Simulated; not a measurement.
Single-point calculation of Al$_{3}$Ni$_{2}$

- system: Al$_{3}$Ni$_{2}$ (P-3m1, 5 atoms in the cell)
- method: DFT, PBE, dispersion d3bjatm, plane waves, PAW, no spin polarisation

The structure derives from a Materials Project entry.

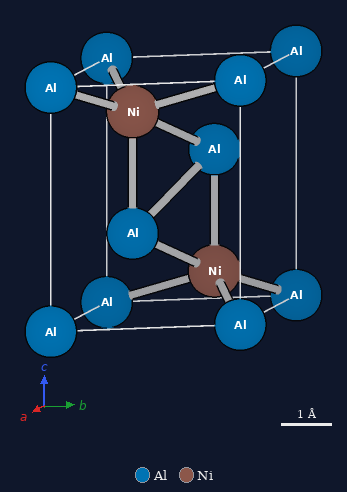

Fig. 1: The input geometry (ball-and-stick view of the cell of the calculation, seen slightly off an axis).

Results in brief

- outcome: converged
- space group (tolerance 0.01 Å): P-3m1 (164)
- electrons treated: 45
- free energy: −13296.7440 eV
- Fermi energy: 11.695 eV
- gap on the k-point mesh: none (metallic)
- pressure: 2.48 GPa
- largest force (length of the vector): 0.015 eV/Å
- hardware: 1 thread of Intel Xeon (Sapphire Rapids), 32 GiB of memory available, shared host
- wall time: 7.7 s
- peak memory: 0.53 GiB

Remarks

Settings chosen away from the usual ones: hamiltonian.dispersion set to d3bjatm. The run has no spin polarisation, so a magnetic state may lie lower.

Input file
```yaml
crystal:
  lattice:
    - [3.9214598363, 0.0, 0.0]
    - [-1.9607299181, 3.3960838381, 0.0]
    - [0.0, 0.0, 4.9785765313]
  atoms:
    - { symbol: Al, position: [0.0, 0.0, 0.0] }
    - { symbol: Al, position: [0.3333333333, 0.6666666667, 0.6475452607] }
    - { symbol: Al, position: [0.6666666667, 0.3333333333, 0.3524547393] }
    - { symbol: Ni, position: [0.3333333333, 0.6666666667, 0.1489667627] }
    - { symbol: Ni, position: [0.6666666667, 0.3333333333, 0.8510332373] }
basis:
  ecutwfc: 420
kpoints:
  mp_grid: { grid: [12, 12, 8] }
hamiltonian:
  xc: pbe
  dispersion: d3bjatm
scf:
  occupations: { method: gaussian, width: 0.1 }
output:
  forces: true
  eigenvalues: true
  stress: true
```

Run as:
```bash
dft run input.yaml --threads 1 --pin off --max-ram 2560MiB --backend cpu --events-out ev --progress --plain --runs-dir out
```

The program's output
```
Engine: dft, x86_64-unknown-linux-gnu
Pseudopotentials: kind: paw
Pseudopotential: Al, paw, valence charge 3, recommended cutoff 420 eV (normal), Al.paw
Pseudopotential: Ni, paw, valence charge 18, recommended cutoff 420 eV (normal), Ni.paw
Functional definition: PBE
  parameter kappa = 0.804
  parameter beta = 0.06672455060314922
  exchange = pbe_x(kappa = kappa, mu = beta*pi^2/3)
  correlation = pbe_c(beta = beta)
Crystal: 5 atoms, lattice volume = 66.303 Å³
Basis set: ecut = 420 eV, 1313 PW (Γ), exchange–correlation on 54×54×72 points (8 copies of the dense FFT grid, shifted against one another)
Bands: 28, of which v1, the nominal top of the filled ones, is band 23 counted from 1 (22 counted from 0)
Symmetry: 12 space group operations
Space group: P-3m1 (ITA 164), of the structure as read, at distance tolerance 4.0e-5 Å
k-points: 131 of 1152
Non-local potential: Al, projectors of the file, l = 0: 2, l = 1: 2, l = 2: 1
Non-local potential: Ni, projectors of the file, l = 0: 3, l = 1: 2, l = 2: 3, l = 3: 1
PAW form: soft (Blöchl's): semilocal exchange-correlation on the pseudo side does not see the compensation charge
PAW one-centre angular grid: Al, 110 points (default); XC on 64 Gauss nodes
PAW one-centre angular grid: Ni, 590 points (default); XC on 64 Gauss nodes
Initial density: superposition of atomic densities (neutral atoms: chi_scale 0, normalization atom), corrected by the library's trained network
Initial wavefunctions: pseudopotential atomic-orbital guess
Functional: x = pbe(κ = 0.804, μ = 0.2195149727645171), c = pbe(β = 0.06672455060314922)
SCF iter   1: F=—  HF=-13296.745201 eV  |F-HF|=—  |Δ(HF+E_count)|=         —  Δρ=2.18e-3  dr2=4.13e-3  ethr=1.77e-3  ⟨swp⟩=6.3  Hψ=16737  notcnv=0
preconditioner: auto → Kerker (q_TF=auto, 2.558 Å⁻¹)  [metal: Δε(μ)=0.015 eV  Ē_g=6.781 eV  σ=0.100 eV  W_gap=0.08  n_scr=22 (ndim 8)  ℏωp=24.6 eV  f_vac=0.000  D(μ)=1.63/eV (n_scr^D=8)]
SCF iter   2: F=—  HF=-13296.744555 eV  |F-HF|=—  |Δ(HF+E_count)|=   6.46e-4  Δρ=1.46e-3  dr2=1.96e-3  ethr=9.18e-6  ⟨swp⟩=2.0  Hψ=6256  notcnv=0
SCF iter   3: F=—  HF=-13296.744273 eV  |F-HF|=—  |Δ(HF+E_count)|=   2.82e-4  Δρ=1.36e-3  dr2=7.84e-4  ethr=4.35e-6  ⟨swp⟩=2.0  Hψ=5231  notcnv=0
SCF iter   4: F=—  HF=-13296.744190 eV  |F-HF|=—  |Δ(HF+E_count)|=   8.32e-5  Δρ=5.53e-4  dr2=1.39e-4  ethr=1.74e-6  ⟨swp⟩=1.0  Hψ=3552  notcnv=0
SCF iter   5: F=—  HF=-13296.744177 eV  |F-HF|=—  |Δ(HF+E_count)|=   1.36e-5  Δρ=4.63e-5  dr2=2.16e-6  ethr=3.10e-7  ⟨swp⟩=2.3  Hψ=4913  notcnv=0
SCF iter   6: F=—  HF=-13296.743999 eV  |F-HF|=—  |Δ(HF+E_count)|=   1.78e-4  Δρ=2.65e-5  dr2=2.99e-7  ethr=4.81e-9  ⟨swp⟩=2.0  Hψ=5313  notcnv=0
SCF iter   7: F=—  HF=-13296.743999 eV  |F-HF|=—  |Δ(HF+E_count)|=   3.63e-9  Δρ=1.95e-5  dr2=1.56e-7  ethr=2.22e-10  ⟨swp⟩=7.3  Hψ=16055  notcnv=0
SCF iter   8: F=-13296.743999 eV  HF=-13296.743999 eV  |F-HF|=2.24e-9  |Δ(HF+E_count)|=   2.09e-8  Δρ=2.02e-6  dr2=2.34e-9  ethr=2.22e-10  ⟨swp⟩=4.0  Hψ=12672  notcnv=0
SCF 1 converged in 8 iterations: F = -13296.743999 eV  dr2 = 2.34e-9
  greatest PAW one-centre occupation: 1.000 electrons in one spin orbital (limit 2), on the Ni atom at site 4 (counted from 0), in its partial waves of l = 1
SCF converged after 8 iterations
Free energy (F): -13296.743999 eV
Harris-Foulkes:  -13296.743999 eV  (|F-HF|=2.24e-9)
Internal energy: -13296.735833 eV  (E = F + TS)
E sigma→0 (E₀):  -13296.739916 eV
Entropy (-TS):   -0.008166 eV (-1.633 meV/atom)
Fermi energy:    11.695281 eV
--- Per-component energies (eV) ---
  E_band       = -749.884475
  E_kinetic    = 646.273466
  E_local      = -10210.433056  (includes V_loc(G=0)·N_el)
  E_nonlocal   = 1299.427924
  E_hartree    = 4445.504179
  E_xc         = -293.847038
  E_vxc        = -312.268943  (∫ρ·V_xc dr)
  E_paw        = -4662.875305  (= ΣΔE_a)
  E_vpaw       = -1063.897447  (= ΣTr[D̂ρ^β])
  E_aug_tail   = 0.001059  (compensation charges beyond the density's cutoff)
  E_ewald      = -4518.933684
  E_disp       = -1.853379  (pairwise vdW)
  E_smearing   = -0.008166  (= −TS)
  E_closure    = -0.000000  (closes the sum)
  Σ components = -13296.743999   (vs F -13296.743999, Δ=0.00e0)
--- Forces (eV/Å), atoms counted from 1 ---
  atom   1  Al     0.00000000    -0.00000000     0.00000000
  atom   2  Al    -0.00000000    -0.00000000    -0.01169763
  atom   3  Al     0.00000000     0.00000000     0.01169763
  atom   4  Ni     0.00000000     0.00000000     0.01456292
  atom   5  Ni    -0.00000000    -0.00000000    -0.01456292
  max |Σ_I F_I| component: 1.39e-17 eV/Å
--- Stress (GPa, compression-positive) ---
        5.850783      -0.000000      -0.000000
       -0.000000       5.850783      -0.000000
       -0.000000      -0.000000      -4.268298
  P = ⅓ Tr σ = 2.4778 GPa (24.778 kbar)
--- Band table (eV; the first three rows and the last of 131) ---
  k-point 0: bands = ["-91.7743", "-91.7690", "-52.1948", "-52.1809", "-52.1809", "-52.1778", "-52.1602", "-52.1602", "0.9483", "6.1286", "6.4949", "8.0134", "8.0134", "8.6014", "8.6014", "9.4694", "9.4694", "9.8295", "9.9887", "9.9887", "10.3194", "13.1848", "13.1848", "15.1055", "15.1055", "16.4889", "16.8401", "18.5895"]
  k-point 1: bands = ["-91.7743", "-91.7690", "-52.1948", "-52.1809", "-52.1809", "-52.1778", "-52.1602", "-52.1602", "1.0392", "5.2931", "7.1408", "8.0009", "8.0009", "8.5890", "8.5890", "9.4996", "9.4996", "9.7541", "9.9900", "9.9900", "10.7579", "13.2823", "13.2823", "15.1376", "15.1376", "16.4922", "16.8585", "17.8558"]
  k-point 2: bands = ["-91.7743", "-91.7690", "-52.1947", "-52.1809", "-52.1809", "-52.1779", "-52.1602", "-52.1602", "1.3069", "4.2930", "7.6305", "7.9722", "7.9722", "8.5586", "8.5586", "9.5835", "9.5835", "9.7002", "9.9801", "9.9801", "11.8253", "13.5718", "13.5718", "15.2091", "15.2091", "16.4677", "16.9012", "16.9012"]
  k-point 130: bands = ["-91.7716", "-91.7716", "-52.1933", "-52.1933", "-52.1844", "-52.1639", "-52.1639", "-52.1573", "5.7538", "5.9824", "5.9824", "6.4196", "6.4196", "7.2069", "8.9555", "8.9555", "9.0024", "9.6093", "9.8316", "9.8316", "9.9549", "10.2035", "10.2035", "11.5139", "17.3673", "18.2963", "18.2963", "19.3048"]
```

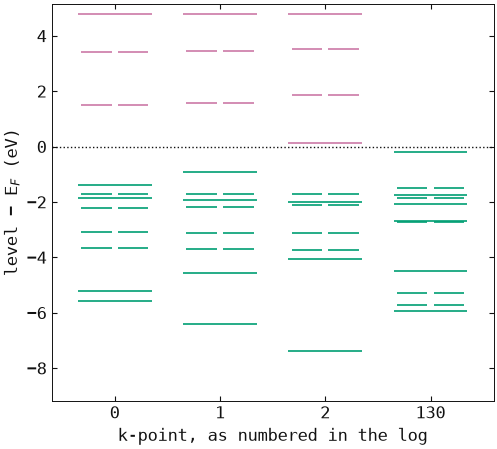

Fig. 2: Kohn–Sham levels near the Fermi level (dotted) at the few k-points that the log prints; levels within 0.02 eV of each other stand side by side. The system is metallic on the full mesh.
